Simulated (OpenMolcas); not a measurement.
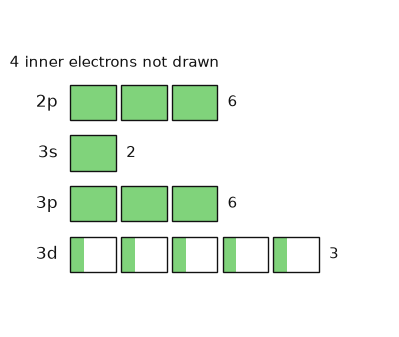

*The outer shells of the leading configuration of the lowest level: a box for each of the 2l + 1 orbitals, shaded by the share of the shell that is filled, with the electron count at the right.*

# Mn⁴⁺: multiconfigurational calculation

Mn⁴⁺, among 4 point charges of −1.25 e at 1.69 Å, tetrahedron (Td), whose field is part of the energies. Computed at this level: state-averaged CASSCF, active space 3 electrons in the shell 3d, basis ANO-RCC-VDZP, DKH2 scalar Hamiltonian, spin-orbit coupling by RASSI with atomic mean-field integrals (OpenMolcas).

**The input**
```
&GATEWAY
Coord
1

Mn 0.0 0.0 0.0
Basis=ANO-RCC-VDZP
Group=NoSym
NoMove
AngMom=0.0 0.0 0.0
AMFI
XField
4 Angstrom 0
0.975722 0.975722 0.975722 -1.250000
0.975722 -0.975722 -0.975722 -1.250000
-0.975722 0.975722 -0.975722 -1.250000
-0.975722 -0.975722 0.975722 -1.250000
&SEWARD
&RASSCF
FileOrb=start.orb
Symmetry=1
Spin=4
nActEl=3 0 0
Inactive=9
Ras2=5
CIRoot=10 10 1
SDav=10
CIMx=300
Iter=120 100
PrWF=0.3
OrbListing=Nothing
MaxOrb=0
>>> COPY $Project.JobIph JOB001
&RASSCF
FileOrb=start.orb
Symmetry=1
Spin=2
nActEl=3 0 0
Inactive=9
Ras2=5
CIRoot=40 40 1
SDav=40
CIMx=300
Iter=120 100
PrWF=0.3
OrbListing=Nothing
MaxOrb=0
>>> COPY $Project.JobIph JOB002
&RASSI
NrOfJobIphs=2 10 40
1 2 3 4 5 6 7 8 9 10
1 2 3 4 5 6 7 8 9 10 11 12 13 14 15 16 17 18 19 20 21 22 23 24 25 26 27
28 29 30 31 32 33 34 35 36 37 38 39 40
IphNames
JOB001
JOB002
EJob
SpinOrbit
DIPRint=1.0
SOCoupling=1000.0
Subsets=2
Property=9
'ANGMOM' 1 'ANGMOM' 2 'ANGMOM' 3 'MLTPL  1' 1 'MLTPL  1' 2 'MLTPL  1' 3
'AMFI' 1 'AMFI' 2 'AMFI' 3
SOProperty=3
'ANGMOM' 1 'ANGMOM' 2 'ANGMOM' 3
```

The file start.orb holds starting orbitals from an earlier step. A driver script formed the levels outside the program, from RASSI's spin-orbit matrix and the active-space energies, averaged over the components of each term or state.

Hardware: 1 CPU thread, shared host.

Command:
```bash
OMP_NUM_THREADS=1 MOLCAS_MEM=1689 MOLCAS_PROJECT=a pymolcas a.inp > a.log  # once for each step of the input, in one work folder
```

**The program's output (extracts)**
```
--- SEWARD ---
Basis set label: MN.ANO-RCC...5S4P2D1F.

      Electronic valence basis set:
      ------------------
      Associated Effective Charge  25.000000 au
      Associated Actual Charge     25.000000 au
      Nuclear Model: Point charge

      Shell  nPrim  nBasis  Cartesian Spherical Contaminant
         s      21       5        X
         p      15       4        X
         d      10       2                 X
         f       6       1                 X
                  Relativistic Douglas-Kroll-Hess integrals:
                    - DKH order of Hamiltonian: 2
                    - DKH order of Properties : 0
                  Atomic mean-field integrals
--- RASSCF ---
Wave function specifications:
      -----------------------------

      Number of closed shell electrons          18
      Number of electrons in active shells       3
      Max number of holes in RAS1 space          0
      Max nr of electrons in RAS3 space          0
      Number of inactive orbitals                9
      Number of active orbitals                  5
      Number of secondary orbitals              20
      Spin quantum number                      1.5
      State symmetry                             1
Orbital specifications:
      -----------------------

      Symmetry species                           1
                                                 a
      Frozen orbitals                            0
      Inactive orbitals                          9
      Active orbitals                            5
      RAS1 orbitals                              0
      RAS2 orbitals                              5
      RAS3 orbitals                              0
      Secondary orbitals                        20
      Deleted orbitals                           0
      Number of basis functions                 34
      Number of CSFs                            10
      Number of root(s) required                10
      Iter CI   SX   CI       RASSCF       Energy    max ROT     max BLB   max BLB  Level Ln srch  Step   QN
          iter iter root      energy       change     param      element    value   shift minimum  type update
 Nr of preliminary CI iterations:   1
      Total energies have been shifted. Add                -1000.00 au
        1   1    7    0  -159.38410750    0.00E+00  -2.34E-01*   8  21 1 -5.90E-01*  0.00   0.00    SX    NO
        2   1    6    0  -159.77441551   -3.90E-01* -3.97E-02    7  20 1  2.08E-01*  0.00   0.00    SX    NO
        3   1    6    0  -159.78746838   -1.31E-02*  2.66E-02    8  21 1 -4.36E-02*  0.00   0.00    SX    NO
        4   1    6    0  -159.78941551   -1.95E-03* -1.15E-02    7  20 1  2.38E-02*  0.00   0.00    SX    NO
        5   1    5    0  -159.78980832   -3.93E-04*  3.63E-03    8  21 1 -1.07E-02*  0.00   0.67    QN   YES
        6   1    4    0  -159.78992974   -1.21E-04* -1.67E-04    7  20 1 -2.66E-04*  0.00   1.02    QN   YES
        7   1    4    0  -159.78992988   -1.34E-07*  7.69E-05   10  19 1 -4.92E-05   0.00   0.81    QN   YES
        8   1    3    0  -159.78992989   -1.33E-08*  6.00E-06    8  13 1  8.19E-06   0.00   0.96    QN   YES
        9   1    3    0  -159.78992989   -2.13E-10   9.27E-07    9  10 1  2.72E-06   0.00   1.09    QN   YES
      Convergence after  9 iterations
       10   1    3    0  -159.78992989   -6.82E-12   9.27E-07    8  13 1  3.51E-07   0.00   1.09    QN   YES
      Natural orbitals and occupation numbers for root  1
      sym 1:   0.029548   1.000000   0.970452   0.029548   0.970452
      Natural orbitals and occupation numbers for root  2
      sym 1:   0.987292   0.012708   0.987292   0.012708   1.000000
      Natural orbitals and occupation numbers for root  3
      sym 1:   1.000000   0.948963   0.051037   0.948963   0.051037
::    RASSCF root number  1 Total energy:  -1159.82152841
::    RASSCF root number  2 Total energy:  -1159.82152841
::    RASSCF root number  3 Total energy:  -1159.82152841
::    RASSCF root number  4 Total energy:  -1159.81586492
::    RASSCF root number  5 Total energy:  -1159.81586492
::    RASSCF root number  6 Total energy:  -1159.81586492
::    RASSCF root number  7 Total energy:  -1159.80884327
::    RASSCF root number  8 Total energy:  -1159.72609188
::    RASSCF root number  9 Total energy:  -1159.72609188
::    RASSCF root number 10 Total energy:  -1159.72609188
--- RASSCF ---
Wave function specifications:
      -----------------------------

      Number of closed shell electrons          18
      Number of electrons in active shells       3
      Max number of holes in RAS1 space          0
      Max nr of electrons in RAS3 space          0
      Number of inactive orbitals                9
      Number of active orbitals                  5
      Number of secondary orbitals              20
      Spin quantum number                      0.5
      State symmetry                             1
Orbital specifications:
      -----------------------

      Symmetry species                           1
                                                 a
      Frozen orbitals                            0
      Inactive orbitals                          9
      Active orbitals                            5
      RAS1 orbitals                              0
      RAS2 orbitals                              5
      RAS3 orbitals                              0
      Secondary orbitals                        20
      Deleted orbitals                           0
      Number of basis functions                 34
      Number of CSFs                            40
      Number of root(s) required                40
      Iter CI   SX   CI       RASSCF       Energy    max ROT     max BLB   max BLB  Level Ln srch  Step   QN
          iter iter root      energy       change     param      element    value   shift minimum  type update
 Nr of preliminary CI iterations:   1
      Total energies have been shifted. Add                -1000.00 au
        1   1    5    0  -159.65670446    0.00E+00   1.17E-02   13  26 1 -9.58E-03*  0.00   0.00    SX    NO
        2   1    5    0  -159.65736759   -6.63E-04* -3.61E-03    9  20 1 -1.19E-02*  0.00   0.00    SX    NO
        3   1    5    0  -159.65744776   -8.02E-05*  1.75E-03    9  20 1  4.66E-03*  0.00   0.00    SX    NO
        4   1    5    0  -159.65746408   -1.63E-05* -7.89E-04    9  20 1 -2.17E-03*  0.00   0.00    SX    NO
        5   1    5    0  -159.65746755   -3.47E-06* -2.47E-04    9  20 1  9.93E-04*  0.00   0.68    QN   YES
        6   1    3    0  -159.65746848   -9.33E-07* -3.84E-06    9  20 1  2.97E-06   0.00   1.00    QN   YES
        7   1    3    0  -159.65746848   -3.80E-11   9.92E-07   13  18 1  6.56E-07   0.00   0.79    QN   YES
      Convergence after  7 iterations
        8   1    3    0  -159.65746848   -1.14E-12   9.92E-07    7  13 1 -1.49E-07   0.00   0.79    QN   YES
      Natural orbitals and occupation numbers for root  1
      sym 1:   0.736427   1.223984   0.296227   0.399610   0.343751
      Natural orbitals and occupation numbers for root  2
      sym 1:   1.223984   0.736427   0.396832   0.293449   0.349308
      Natural orbitals and occupation numbers for root  3
      sym 1:   0.677795   0.828115   0.462449   0.490598   0.541043
::    RASSCF root number  1 Total energy:  -1159.72700932
::    RASSCF root number  2 Total energy:  -1159.72700932
::    RASSCF root number  3 Total energy:  -1159.72623720
::    RASSCF root number  4 Total energy:  -1159.72623720
::    RASSCF root number  5 Total energy:  -1159.72623720
::    RASSCF root number  6 Total energy:  -1159.72463242
::    RASSCF root number  7 Total energy:  -1159.72463242
::    RASSCF root number  8 Total energy:  -1159.72463242
::    RASSCF root number  9 Total energy:  -1159.72276104
::    RASSCF root number 10 Total energy:  -1159.69741424
::    RASSCF root number 11 Total energy:  -1159.69741424
::    RASSCF root number 12 Total energy:  -1159.69741424
::    RASSCF root number 13 Total energy:  -1159.69543794
::    RASSCF root number 14 Total energy:  -1159.69543794
::    RASSCF root number 15 Total energy:  -1159.69543794
::    RASSCF root number 16 Total energy:  -1159.69449382
::    RASSCF root number 17 Total energy:  -1159.69449382
::    RASSCF root number 18 Total energy:  -1159.69449382
::    RASSCF root number 19 Total energy:  -1159.69415767
::    RASSCF root number 20 Total energy:  -1159.69415767
::    RASSCF root number 21 Total energy:  -1159.68919296
::    RASSCF root number 22 Total energy:  -1159.68919296
::    RASSCF root number 23 Total energy:  -1159.68919296
::    RASSCF root number 24 Total energy:  -1159.68293066
::    RASSCF root number 25 Total energy:  -1159.68293066
::    RASSCF root number 26 Total energy:  -1159.68161539
::    RASSCF root number 27 Total energy:  -1159.68161539
::    RASSCF root number 28 Total energy:  -1159.68161539
::    RASSCF root number 29 Total energy:  -1159.60472549
::    RASSCF root number 30 Total energy:  -1159.60472549
--- RASSI ---
SPIN-FREE ENERGIES:
  (Shifted by EMIN (a.u.) =      -1159.8215284052)

 SF State       Relative EMIN(au)   Rel lowest level(eV)    D:o, cm**(-1)      L_eff

     1             0.0000000000        0.0000000000              0.0000         3.0
     2             0.0000000000        0.0000000000              0.0000         3.0
     3             0.0000000000        0.0000000000              0.0000         3.0
     4             0.0056634874        0.1541113426           1242.9918         3.0
     5             0.0056634874        0.1541113426           1242.9918         3.0
     6             0.0056634874        0.1541113426           1242.9918         3.0
     7             0.0126851364        0.3451801463           2784.0656         3.0
    11             0.0945190806        2.5719952107          20744.5404         4.0
    12             0.0945190806        2.5719952107          20744.5404         4.0
    13             0.0952912071        2.5930058429          20914.0026         4.0
    14             0.0952912071        2.5930058429          20914.0026         4.0
    15             0.0952912071        2.5930058429          20914.0026         4.0
    10             0.0954365213        2.5969600427          20945.8953         1.0
     8             0.0954365213        2.5969600427          20945.8953         1.0
     9             0.0954365213        2.5969600427          20945.8953         1.0
    16             0.0968959900        2.6366742099          21266.2117         4.0
    17             0.0968959900        2.6366742099          21266.2117         4.0
    18             0.0968959900        2.6366742099          21266.2117         4.0
    19             0.0987673691        2.6875970294          21676.9319         4.0
    20             0.1241141673        3.3773185457          27239.9111         3.0
    21             0.1241141673        3.3773185457          27239.9111         3.0
    22             0.1241141673        3.3773185457          27239.9111         3.0
    23             0.1260904662        3.4310963765          27673.6586         5.0
    24             0.1260904662        3.4310963765          27673.6586         5.0
    25             0.1260904662        3.4310963765          27673.6586         5.0
    26             0.1270345901        3.4567872986          27880.8698         4.8
    27             0.1270345901        3.4567872986          27880.8698         4.8
    28             0.1270345901        3.4567872986          27880.8698         4.8
    29             0.1273707317        3.4659341758          27954.6444         4.9
    30             0.1273707317        3.4659341758          27954.6444         4.9
    31             0.1323354495        3.6010310311          29044.2740         4.0
    32             0.1323354495        3.6010310311          29044.2740         4.0
    33             0.1323354495        3.6010310311          29044.2740         4.0
    34             0.1385977482        3.7714368596          30418.6897         2.1
    35             0.1385977482        3.7714368596          30418.6897         2.1
    36             0.1399130135        3.8072270519          30707.3571         2.4
    37             0.1399130135        3.8072270519          30707.3571         2.4
    38             0.1399130135        3.8072270519          30707.3571         2.4
    39             0.2168029116        5.8995077671          47582.7391         3.0
    40             0.2168029116        5.8995077671          47582.7391         3.0
Eigenvalues of complex Hamiltonian:
   -----------------------------------
  (Shifted by EMIN (a.u.) =      -1159.8215284052)

 SO State       Relative EMIN(au)   Rel lowest level(eV)    D:o, cm**(-1)     J-value

     1            -0.0024511827        0.0000000000              0.0000         1.6
     2            -0.0024511827        0.0000000000              0.0000         1.8
     3            -0.0024511827        0.0000000000              0.0000         1.5
     4            -0.0024511827        0.0000000000              0.0000         1.7
     5            -0.0016942105        0.0205982607            166.1362         2.2
     6            -0.0016942105        0.0205982607            166.1362         2.2
     7             0.0002527487        0.0735777205            593.4443         2.6
     8             0.0002527487        0.0735777205            593.4443         2.7
     9             0.0002527487        0.0735777205            593.4443         2.7
    10             0.0002527487        0.0735777205            593.4443         2.7
    11             0.0020696588        0.1230183638            992.2100         3.3
    12             0.0020696588        0.1230183638            992.2100         3.3
    13             0.0049928972        0.2025637310           1633.7867         2.6
    14             0.0049928972        0.2025637310           1633.7867         2.6
    15             0.0050456161        0.2039982865           1645.3571         2.6
    16             0.0050456161        0.2039982865           1645.3571         2.6
    17             0.0050456161        0.2039982865           1645.3571         2.5
    18             0.0050456161        0.2039982865           1645.3571         2.5
    19             0.0063880106        0.2405267005           1939.9787         3.1
    20             0.0063880106        0.2405267005           1939.9787         3.1
    21             0.0070150450        0.2575891766           2077.5968         3.0
    22             0.0070150450        0.2575891766           2077.5968         2.9
    23             0.0070150450        0.2575891766           2077.5968         3.8
    24             0.0070150450        0.2575891766           2077.5968         3.8
    25             0.0134009343        0.4313580767           3479.1375         2.9
    26             0.0134009343        0.4313580767           3479.1375         3.5
    27             0.0134009343        0.4313580767           3479.1375         3.5
    28             0.0134009343        0.4313580767           3479.1375         2.9
    29             0.0935378125        2.6119936229          21067.1493         2.9
    30             0.0935378125        2.6119936229          21067.1493         2.9
    31             0.0935378125        2.6119936229          21067.1493         2.9
    32             0.0935378125        2.6119936229          21067.1493         2.9
    33             0.0936261772        2.6143981484          21086.5431         0.4
    34             0.0936261772        2.6143981484          21086.5431         0.4
    35             0.0938295667        2.6199326583          21131.1820         2.8
    36             0.0938295667        2.6199326583          21131.1820         2.8
    37             0.0943227898        2.6333539436          21239.4319         1.1
    38             0.0943227898        2.6333539436          21239.4319         1.2
    39             0.0943227898        2.6333539436          21239.4319         1.1
    40             0.0943227898        2.6333539436          21239.4319         1.4
    41             0.0958125248        2.6738916966          21566.3910         3.0
Weights of the five most important spin-orbit-free states for each spin-orbit state.

 SO State  Total energy (au)           Spin-free states, spin, and weights
 -------------------------------------------------------------------------------------------------------
    1        -0.002451       3 1.5  0.3755    2 1.5  0.2851    1 1.5  0.2345    5 1.5  0.0352    6 1.5  0.0348
    2        -0.002451       3 1.5  0.3282    1 1.5  0.3119    2 1.5  0.2549    5 1.5  0.0504    6 1.5  0.0279
    3        -0.002451       2 1.5  0.3371    1 1.5  0.2871    3 1.5  0.2707    4 1.5  0.0461    5 1.5  0.0304
    4        -0.002451       1 1.5  0.3598    2 1.5  0.3162    3 1.5  0.2189    6 1.5  0.0480    4 1.5  0.0337
    5        -0.001694       1 1.5  0.3239    2 1.5  0.3239    3 1.5  0.3239    6 1.5  0.0093    4 1.5  0.0093
    6        -0.001694       3 1.5  0.3239    2 1.5  0.3239    1 1.5  0.3239    4 1.5  0.0093    6 1.5  0.0093
    7         0.000253       3 1.5  0.4510    2 1.5  0.2950    1 1.5  0.1432    4 1.5  0.0433    5 1.5  0.0345
    8         0.000253       1 1.5  0.3335    2 1.5  0.3278    3 1.5  0.2279    5 1.5  0.0421    6 1.5  0.0367
    9         0.000253       1 1.5  0.4304    3 1.5  0.3711    2 1.5  0.0877    5 1.5  0.0369    4 1.5  0.0366
   10         0.000253       2 1.5  0.4751    1 1.5  0.2786    3 1.5  0.1356    6 1.5  0.0424    4 1.5  0.0350
   11         0.002070       1 1.5  0.3114    3 1.5  0.3114    2 1.5  0.3114    5 1.5  0.0217    4 1.5  0.0217
   12         0.002070       2 1.5  0.3114    1 1.5  0.3114    3 1.5  0.3114    4 1.5  0.0217    5 1.5  0.0217
```

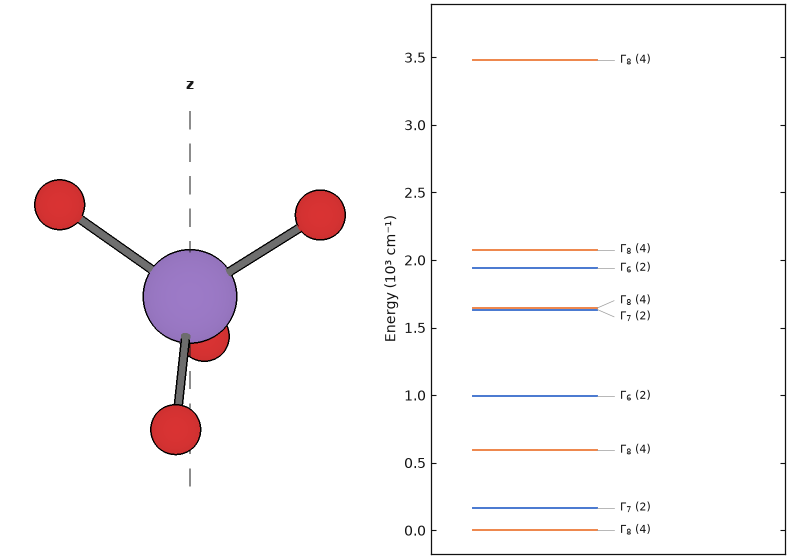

*Mn⁴⁺ (3d³) among 4 point charges of −1.25 e at 1.69 Å, arranged as: tetrahedron (Td), with its levels. Labels give the representation in O, Td, D4 or D3 as the site allows (double group for half-integer spin) where it could be assigned and, in brackets, the degeneracy; spin-free states, where drawn, share the zero of the spin-orbit levels.*

The ground level is Γ₈, 4-fold degenerate, 100 % from states of spin multiplicity 4. The next level lies at 166 cm⁻¹ (Γ₇).

**Summary**

| quantity | value |
| --- | --- |
| outcome | converged |
| energy of the lowest spin-free term | −1159.82153 hartree |
| energy of the lowest spin-orbit level | −1159.82398 hartree |
| largest spread among components of a term | 0.0 cm⁻¹ |
| wall time | 16 s |

**Notes**

Without dynamic correlation the splittings between terms come out too large, often by 20 to 50 %. Caveats: point charges lack covalency, field too small at true ligand charges.
